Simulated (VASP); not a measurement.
**ZnS (F-43m): a series in a change of volume**

How do the elastic response and the band edges of ZnS follow a change of volume?

Method: LDA; plane waves and PAW (Zn, S), in the first sound run; inputs show where later runs differ, in VASP 6.6.1.

## 1. Starting point

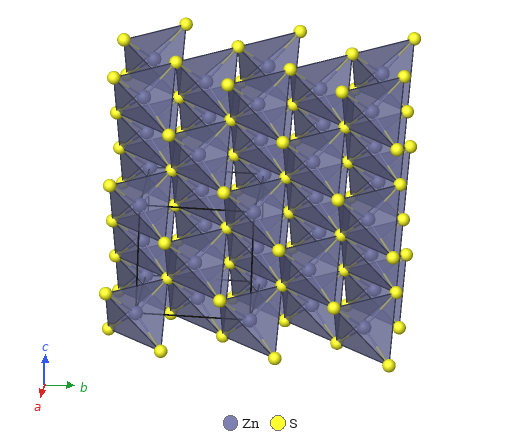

The starting structure, seen slightly off an axis (zinc blue, sulfur yellow). 1×2×2 cells are drawn. This picture shows the conventional cell, with its axes. Some periodic images of atoms are drawn too.

Coordinates:

```cif
data_structure
_symmetry_space_group_name_H-M 'F-43m'
_symmetry_Int_Tables_number 216
_cell_length_a 5.4100
_cell_length_b 5.4100
_cell_length_c 5.4100
_cell_angle_alpha 90.000
_cell_angle_beta 90.000
_cell_angle_gamma 90.000
_cell_volume 158.34
loop_
_atom_site_label
_atom_site_type_symbol
_atom_site_symmetry_multiplicity
_atom_site_Wyckoff_symbol
_atom_site_fract_x
_atom_site_fract_y
_atom_site_fract_z
_atom_site_occupancy
Zn1 Zn 4 a 0.00000 0.00000 0.00000 1
S1 S 4 d 0.25000 0.25000 0.75000 1
```

## 2. Relax the crystal, LDA

The series starts from the cell that this level prefers, so that zero strain is near zero stress.

This step took 2 runs in a row; the last is shown.

Level: LDA; plane waves and PAW (Zn, S).

Input file INCAR:

```
SYSTEM = ZnS
PREC = Accurate
ENCUT = 450
EDIFF = 1E-07
NELM = 120
ISMEAR = 0
SIGMA = 0.02
LREAL = .FALSE.
ALGO = Normal
GGA = CA
NBANDS = 15
LASPH = .TRUE.
LORBIT = 11
LWAVE = .FALSE.
LCHARG = .FALSE.
KPAR = 16
IBRION = 2
NSW = 40
ISIF = 3
EDIFFG = -0.005
POTIM = 0.4
```

Input file POSCAR:

```
ZnS
1.0
    0.0000000000      2.6503118738      2.6503118738
    2.6503118738      0.0000000000      2.6503118738
    2.6503118738      2.6503118738      0.0000000000
Zn S
1 1
Direct
    0.0000000000      0.0000000000      0.0000000000
    0.2500000000      0.2500000000      0.2500000000
```

Input file KPOINTS:

```
Automatic mesh
0
Gamma
10 10 10
0 0 0
```

Potentials, in the order of the species: Zn and S (LDA family, release 64).

The run is started by

```
$ mpirun -np 16 vasp_std
```

Output:

```text
[banner, memory and clock lines left out]
running   16 mpi-ranks, on    1 nodes
[...]
|                                                                             |
|           W    W    AA    RRRRR   N    N  II  N    N   GGGG   !!!           |
|           W    W   A  A   R    R  NN   N  II  NN   N  G    G  !!!           |
|           W    W  A    A  R    R  N N  N  II  N N  N  G       !!!           |
|           W WW W  AAAAAA  RRRRR   N  N N  II  N  N N  G  GGG   !            |
|           WW  WW  A    A  R   R   N   NN  II  N   NN  G    G                |
|           W    W  A    A  R    R  N    N  II  N    N   GGGG   !!!           |
|                                                                             |
|     For optimal performance we recommend to set                             |
|       NCORE = 2 up to number-of-cores-per-socket                            |
|     NCORE specifies how many cores store one orbital (NPAR=cpu/NCORE).      |
|     This setting can greatly improve the performance of VASP for DFT.       |
[...]
|     Unfortunately you need to use the default for GW and RPA                |
|     calculations (for HF NCORE is supported but not extensively tested      |
|     yet).                                                                   |
|                                                                             |

 LDA part: xc-table for (Slater(with rela. corr.)+CA(PZ))
 , standard interpolation
 POSCAR, INCAR and KPOINTS ok, starting setup
[...]
entering main loop
       N       E                     dE             d eps       ncg     rms          rms(c)
DAV:   1     0.844924030625E+02    0.84492E+02   -0.83039E+03  1417   0.133E+03
DAV:   2    -0.297509783239E+01   -0.87468E+02   -0.82414E+02  1599   0.256E+02
DAV:   3    -0.858274073883E+01   -0.56076E+01   -0.55833E+01  1753   0.659E+01
DAV:   4    -0.864432556638E+01   -0.61585E-01   -0.61569E-01  1669   0.714E+00
[...]
DAV:  11    -0.820746683210E+01    0.32619E-05   -0.10281E-05  2185   0.683E-02    0.404E-03
DAV:  12    -0.820746695401E+01   -0.12191E-06   -0.12543E-06  1697   0.113E-02    0.155E-03
DAV:  13    -0.820746695555E+01   -0.15443E-08   -0.39806E-08  1062   0.174E-03
   1 F= -.82074670E+01 E0= -.82074670E+01  d E =-.820747E+01
[...]
reached required accuracy - stopping structural energy minimisation
```

The job ended after 2.6 s (16 MPI ranks of Intel Xeon 6975P-C (Granite Rapids), shared host; peak memory 2.5 GiB; 23 s of CPU time).

The logs omit lines about the potential files and the build; timing stands in the text.

From OUTCAR (step 2):

```text
  Total       -0.0065099     -0.0065099     -0.0065099     -0.0000000     -0.0000000      0.0000000
  in kB       -0.2801341     -0.2801341     -0.2801341     -0.0000000     -0.0000000      0.0000000
  external PRESSURE =      -0.2801341 kB  Pullay stress =       0.0000000 kB

 POSITION                                       TOTAL-FORCE (eV/Angst)
 -----------------------------------------------------------------------------------
      0.00000      0.00000      0.00000         0.000000      0.000000      0.000000
      1.32516      1.32516      1.32516        -0.000000     -0.000000     -0.000000
 -----------------------------------------------------------------------------------
    total drift:                                0.000001      0.000001      0.000001

  FREE ENERGIE OF THE ION-ELECTRON SYSTEM (eV)
  ---------------------------------------------------
  free  energy   TOTEN  =        -8.2074669555 eV

  energy  without entropy=       -8.2074669555  energy(sigma->0) =       -8.20746696

 reached required accuracy - stopping structural energy minimisation

[... 3 further parts left out ...]
[key lines of the parts left out:]
E-fermi :   2.5842
```

Read from the output:

| Quantity | Value |
| --- | --- |
| energy(sigma→0) of the program | -8.2075 eV |
| stress, compression positive | xx, yy, zz -0.03, -0.03, -0.03 GPa |
| volume | 37.232 Å³ |
| ionic steps | 1 |

## 3. Relax at fixed volume, LDA

One member in full: the volume is scaled by 1.045, and the cell is held.

Level: LDA; plane waves and PAW (Zn, S).

Changes to INCAR since step 2:

```diff
@@ -15,7 +15,8 @@
 LCHARG = .FALSE.
-KPAR = 16
+KPAR = 4
 IBRION = 2
 NSW = 40
-ISIF = 3
-EDIFFG = -0.005
+ISIF = 2
+EDIFFG = -0.004
 POTIM = 0.4
+MAXMIX = 40
```

Input file POSCAR:

```
ZnS
1.0
    0.0000000000      2.6894847068      2.6894847068
    2.6894847068      0.0000000000      2.6894847068
    2.6894847068      2.6894847068      0.0000000000
Zn S
1 1
Direct
    0.0000000000      0.0000000000      0.0000000000
    0.2500000000      0.2500000000      0.2500000000
```

KPOINTS is that of step 2.

The run is started by

```
$ mpirun -np 4 vasp_std
```

Output:

```text
[banner, memory and clock lines left out]
running    4 mpi-ranks, on    1 nodes
[...]
LDA part: xc-table for (Slater(with rela. corr.)+CA(PZ))
 , standard interpolation
 POSCAR, INCAR and KPOINTS ok, starting setup
[...]
entering main loop
       N       E                     dE             d eps       ncg     rms          rms(c)
DAV:   1     0.830593308180E+02    0.83059E+02   -0.84826E+03  1410   0.133E+03
DAV:   2    -0.316048471040E+01   -0.86220E+02   -0.81014E+02  1592   0.251E+02
DAV:   3    -0.856093748819E+01   -0.54005E+01   -0.53782E+01  1739   0.647E+01
DAV:   4    -0.861741681320E+01   -0.56479E-01   -0.56466E-01  1704   0.686E+00
[...]
DAV:  11    -0.818964607059E+01    0.16752E-05   -0.40980E-06  2199   0.335E-02    0.401E-03
DAV:  12    -0.818964617904E+01   -0.10845E-06   -0.84263E-07  1669   0.735E-03    0.181E-03
DAV:  13    -0.818964615476E+01    0.24281E-07   -0.54216E-08  1062   0.447E-03
   1 F= -.81896462E+01 E0= -.81896462E+01  d E =-.818965E+01
[...]
reached required accuracy - stopping structural energy minimisation
```

Elapsed: 5.2 s, on 4 MPI ranks; peak memory 0.53 GiB.

Parts of OUTCAR (step 3):

```text
  Total       -0.8478395     -0.8478395     -0.8478395     -0.0000000      0.0000000     -0.0000000
  in kB      -34.9129844    -34.9129844    -34.9129844     -0.0000000      0.0000000     -0.0000000
  external PRESSURE =     -34.9129844 kB  Pullay stress =       0.0000000 kB

 POSITION                                       TOTAL-FORCE (eV/Angst)
 -----------------------------------------------------------------------------------
      0.00000      0.00000      0.00000         0.000000      0.000000      0.000000
      1.34474      1.34474      1.34474        -0.000000     -0.000000     -0.000000
 -----------------------------------------------------------------------------------
    total drift:                                0.000001      0.000001      0.000000

  FREE ENERGIE OF THE ION-ELECTRON SYSTEM (eV)
  ---------------------------------------------------
  free  energy   TOTEN  =        -8.1896461548 eV

  energy  without entropy=       -8.1896461548  energy(sigma->0) =       -8.18964615

[... 2 parts as in an earlier step ...]

[... 2 further parts left out ...]
[key lines of the parts left out:]
E-fermi :   2.2143
```

Read from the output:

```
energy(sigma→0) of the program : -8.1896 eV
stress, compression positive   : xx, yy, zz -3.49, -3.49, -3.49 GPa
ionic steps                    : 1
```

## 4. Band edges, HSE06

Short lines in KPOINTS_OPT sample the zone centre along and across the axis, for masses, and the other valleys.

Level: HSE06; plane waves and PAW (Zn, S).

Input file INCAR:

```
SYSTEM = ZnS
PREC = Accurate
ENCUT = 450
EDIFF = 1E-06
NELM = 100
ISMEAR = 0
SIGMA = 0.02
LREAL = .FALSE.
ALGO = Normal
LHFCALC = .TRUE.
AEXX = 0.25
GGA = PE
HFSCREEN = 0.2
LASPH = .TRUE.
NBANDS = 14
PRECFOCK = Fast
LWAVE = .FALSE.
LCHARG = .FALSE.
KPAR = 4
```

POSCAR is that of step 3.

Input file KPOINTS:

```
Automatic mesh
0
Gamma
5 5 5
0 0 0
```

Input file KPOINTS_OPT:

```
Line mode
6
Line-mode
Reciprocal
  0.00000000   0.00000000   0.00000000
  0.02140224   0.02140224   0.00000000

  0.00000000   0.00000000   0.00000000
 -0.00000000  -0.02140224  -0.02140224

  0.31000000   0.31000000   0.00000000
  0.50000000   0.50000000   0.00000000

  0.00000000   0.31000000   0.31000000
  0.00000000   0.50000000   0.50000000

  0.45000000   0.45000000   0.45000000
  0.50000000   0.50000000   0.50000000

  0.45000000   0.00000000   0.00000000
  0.50000000   0.00000000   0.00000000

  0.42500000   0.42500000   0.00000000
  0.42500000   0.44640224   0.02140224

  0.50000000   0.50000000   0.50000000
  0.48486633   0.51513367   0.50000000
```

The run is started by

```
$ mpirun -np 4 vasp_std
```

Output:

```text
[banner, memory and clock lines left out]
running    4 mpi-ranks, on    1 nodes
[...]
|                                                                             |
|               ----> ADVICE to this user running VASP <----                  |
|                                                                             |
|     You enforced a specific xc type in the INCAR file but a different       |
|     [... a line on the potential file left out ...]
|     I HOPE YOU KNOW WHAT YOU ARE DOING!                                     |
|                                                                             |

 LDA part: xc-table for (Slater+PW92), standard interpolation
 found WAVECAR, reading the header
 POSCAR, INCAR and KPOINTS ok, starting setup
[...]
reading WAVECAR
 the WAVECAR file was read successfully
 initial charge from wavefunction
 entering main loop
       N       E                     dE             d eps       ncg     rms          rms(c)
DAV:   1    -0.844706864382E+01   -0.84471E+01   -0.13141E+00   370   0.349E+01    0.307E+00
DAV:   2    -0.839917811116E+01    0.47891E-01   -0.30491E-01   334   0.125E+01    0.208E+00
DAV:   3    -0.839679392485E+01    0.23842E-02   -0.32579E-02   352   0.329E+00    0.145E+00
DAV:   4    -0.839623231759E+01    0.56161E-03   -0.32427E-03   310   0.752E-01    0.903E-01
[...]
DAV:   8    -0.839602326984E+01    0.78903E-05   -0.46108E-06   330   0.163E-02    0.853E-02
DAV:   9    -0.839602108744E+01    0.21824E-05   -0.12266E-06   224   0.993E-03    0.456E-02
DAV:  10    -0.839602026736E+01    0.82009E-06   -0.61015E-07   224   0.717E-03
   1 F= -.83960203E+01 E0= -.83960203E+01  d E =-.575158E-23
 Start KPOINTS_OPT (optional k-point list driver)
k-point batch [1-10\48]
       N       E                     dE             ncg
DAV:   1     0.440067110035E+03    0.20546E+03      280
DAV:   2    -0.677269738147E+03   -0.11173E+04      298
DAV:   3    -0.776641494964E+03   -0.99372E+02      310
DAV:   4    -0.779034198181E+03   -0.23927E+01      310
DAV:   5    -0.779064887929E+03   -0.30690E-01      400
DAV:   6    -0.779065460568E+03   -0.57264E-03      388
DAV:   7    -0.779065473988E+03   -0.13420E-04      364
DAV:   8    -0.779065474344E+03   -0.35569E-06      284
[...]
k-point batch [41-48\48]
       N       E                     dE             ncg
DAV:   1     0.147276762723E+04   -0.39781E+04      224
DAV:   2     0.607580993557E+03   -0.86519E+03      236
DAV:   3     0.542003178670E+03   -0.65578E+02      272
DAV:   4     0.540714677603E+03   -0.12885E+01      284
DAV:   5     0.540698748570E+03   -0.15929E-01      290
DAV:   6     0.540698468249E+03   -0.28032E-03      272
DAV:   7     0.540698461010E+03   -0.72385E-05      272
DAV:   8     0.540698460819E+03   -0.19139E-06      208
```

Elapsed: 3.4 min, on 4 MPI ranks; peak memory 1 GiB.

OUTCAR, selected parts (step 4):

```text
  LATTYP: Found a face centered cubic cell.
 ALAT       =     5.3789694136

 Subroutine GETGRP returns: Found 24 space group operations
 (whereof 24 operations were pure point group operations)

The static configuration has the point symmetry T_d .

 Found     10 irreducible k-points:

   k-points           NKPTS =     10   k-points in BZ     NKDIM =    125   number of bands    NBANDS=     14

   dimension x,y,z NGX =    28 NGY =   28 NGZ =   28
   dimension x,y,z NGXF=    56 NGYF=   56 NGZF=   56

   ENCUT  =  450.0 eV  33.07 Ry    5.75 a.u.   6.58  6.58  6.58*2*pi/ulx,y,z

   NELECT =      18.0000    total number of electrons

  exchange ACFDT corr.  =         0.00000000  see jH, gK, PRB 81, 115126

 E-fermi :   1.7158

 k-point     1 :       0.0000    0.0000    0.0000
  band No.  band energies     occupation
    ...
      5      -5.8948      2.00000
      6      -5.8948      2.00000
      7       1.5812      2.00000
      8       1.5812      2.00000
      9       1.5812      2.00000
     10       4.9996      0.00000
     11       9.2647      0.00000
     12       9.2647      0.00000
     13       9.2647      0.00000
     14      14.7779      0.00000

 k-point     2 :       0.2000    0.0000    0.0000
  band No.  band energies     occupation
    ...
      5      -5.8961      2.00000
      6      -5.8961      2.00000
      7      -0.7266      2.00000
      8       1.2228      2.00000
      9       1.2228      2.00000
     10       6.2821      0.00000
     11       9.4364      0.00000
     12       9.8160      0.00000
     13       9.8160      0.00000
     14      13.8343      0.00000

 POSITION                                       TOTAL-FORCE (eV/Angst)
 -----------------------------------------------------------------------------------
      0.00000      0.00000      0.00000         0.000000      0.000000      0.000000
      1.34474      1.34474      1.34474        -0.000000     -0.000000     -0.000000
 -----------------------------------------------------------------------------------
    total drift:                                0.000206      0.000153      0.000126

  FREE ENERGIE OF THE ION-ELECTRON SYSTEM (eV)
  ---------------------------------------------------
  free  energy   TOTEN  =        -8.3960202674 eV

  energy  without entropy=       -8.3960202674  energy(sigma->0) =       -8.39602027

[... 1 part as in an earlier step ...]

[... 7 further parts left out ...]
```

Numbers from this step:

| Property | Result |
| --- | --- |
| energy(sigma→0) of the program | -8.3960 eV |

## 5. The whole series

Hybrid runs start from orbitals of a short LDA run, not shown.

Runs beyond LDA use the data sets made with LDA; this shifts their levels slightly, and their total energies have another zero.

The other members went through these steps as far as the tables show, with the same cutoff and, step by step, the same mesh; 26 runs are not shown. The session took 2.1 core hours (wall time by ranks) on a shared machine.

| volume over the relaxed volume | volume (Å³/atom) | pressure (GPa) | energy above the unstrained row (meV/atom) | gap on the mesh, LDA (eV) |
| --- | --- | --- | --- | --- |
| 0.940 | 17.499 | 6.116 | 20.977 | 2.438 |
| 0.955 | 17.779 | 4.392 | 11.601 | 2.364 |
| 0.970 | 18.058 | 2.799 | 5.132 | 2.291 |
| 0.985 | 18.337 | 1.329 | 1.338 | 2.220 |
| 1 | 18.616 | -0.028 | 0.000 | 2.150 |
| 1.015 | 18.895 | -1.282 | 0.932 | 2.082 |
| 1.030 | 19.175 | -2.432 | 3.946 | 2.016 |
| 1.045 | 19.454 | -3.491 | 8.910 | 1.951 |
| 1.060 | 19.733 | -4.467 | 15.647 | 1.887 |

A cubic of the pressure in ln(V/V₀) through all rows has the slope −B at V₀: B = 87 GPa, and its curvature gives B′ = 4.4.

Band edges at HSE06, counted from the valence-band top at Γ, with one row partly withheld:

| volume over the relaxed volume | gap (eV) | conduction band at Γ (eV) | Δ or X valley along z (eV) | L valley along [111] (eV) | second valence level below the top (eV) | third valence level below the top (eV) |
| --- | --- | --- | --- | --- | --- | --- |
| 0.940 | 3.936 | 3.936 | 4.099 | 4.807 | 0.000 | 0.000 |
| 0.955 | 3.858 | 3.858 | 4.142 | 4.778 | 0.000 | 0.000 |
| 0.970 | 3.781 | 3.781 | 4.183 | 4.748 | 0.000 | 0.000 |
| 0.985 | 3.706 | 3.706 | 4.223 | 4.718 | 0.000 | 0.000 |
| 1 | 3.632 | 3.632 | 4.261 | 4.688 | 0.000 | 0.000 |
| 1.015 | ? | ? | 4.297 | 4.657 | 0.000 | 0.000 |
| 1.030 | 3.488 | 3.488 | 4.331 | 4.626 | 0.000 | 0.000 |
| 1.045 | 3.418 | 3.418 | 4.364 | 4.595 | 0.000 | 0.000 |
| 1.060 | 3.349 | 3.350 | 4.396 | 4.563 | 0.000 | 0.000 |

Conduction masses, in electron masses (the axis is [001]):

| volume over the relaxed volume | conduction mass at Γ, along the axis |
| --- | --- |
| 0.940 | 0.214 |
| 0.955 | 0.209 |
| 0.970 | 0.208 |
| 0.985 | 0.205 |
| 1 | 0.204 |
| 1.015 | 0.202 |
| 1.030 | 0.200 |
| 1.045 | 0.198 |
| 1.060 | 0.198 |

## 6. Working out the slope

The quantity to fit is the conduction level at Γ above the mean of the three top valence levels at HSE06: 3.936, 3.858, 3.781, 3.706, 3.632, 3.488, 3.418, 3.350 eV in the rows shown.

A least-squares parabola through the 8 rows shown, with u the logarithm of the volume ratio: E = 0.6182 u² − 4.879 u + 3.632 (eV), r.m.s. residual 5.4e-5 eV.

At u = 0.01489 this predicts 3.5595 eV.

## 7. Checking the prediction

The calculation gives 3.5596 eV, so the prediction is 0.0001 eV too low.

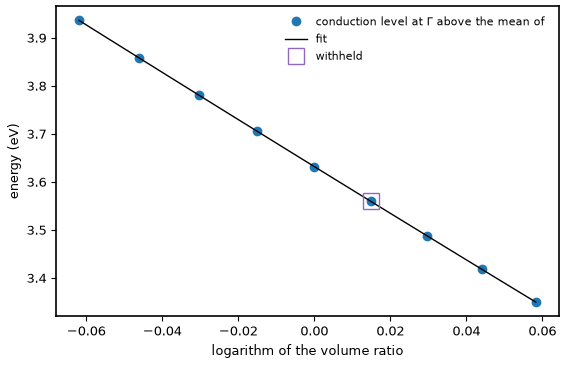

The rows, the fit and the withheld row.

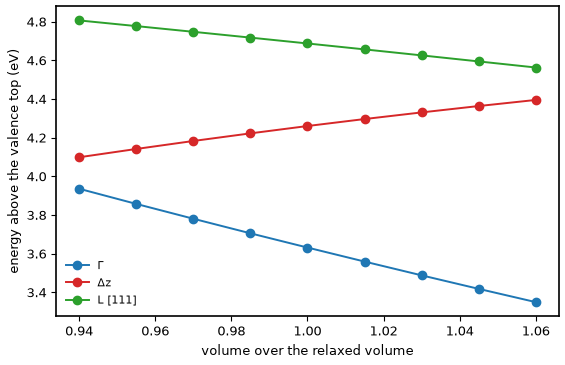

Conduction valleys at HSE06.

## 8. Summary of results

```json
{"bulk modulus": "87 GPa", "gap of the unstrained cell, HSE06": "3.63 eV", "dE/d ln V of the conduction level at Γ above the mean of the three top valence levels, HSE06": "-4.88 eV", "error of the predicted row": "-0.1 meV"}
```

The slope of the energy gives 0.10 GPa at the relaxed volume where the pressure column has -0.03 GPa, a mark of the finite basis. At HSE06 the lowest conduction valley is Γ throughout, and the gap runs between 3.35 and 3.94 eV. Hole masses are left out throughout, since the top bands are degenerate or cross in many series; of conduction masses, those of the Γ, L and (for Si and Ge under (001) strain) Δ valleys are kept where they change by under an eighth between rows. A measured gap of unstrained ZnS is 3.85 eV (arxiv:0911.5022, direct gap E0 at Gamma, 19 K); the static gaps here belong to the lattice relaxed at LDA. HSE06 ran on a coarser mesh than the semilocal levels. Spin-orbit coupling is left out at HSE06, so the valence splittings there lack it. Δ or X levels are the lowest on their line, refined by a parabola unless they lie at X; the gap is read from all points sampled and can differ from the lowest valley by some meV, or by tens of meV where strain moves the valence top off Γ. Temperature, zero-point motion and excitons are left out.

[Lines on the potential files, build, host, timing and source positions are cut from VASP's logs without a mark.]

[Logs are printed without paths, hosts, clocks, repeated set-up lines and the standing remarks that a program may print on its own settings, such as how far it seeks lower states.]

[Hosts, paths, dates, database ids (printed as entryN), source tags and the programs' standing remarks are cut or masked in the printed files.]

[In band tables of VASP the shares of atoms and orbitals are scaled to a sum of 1 inside the atoms' spheres.]
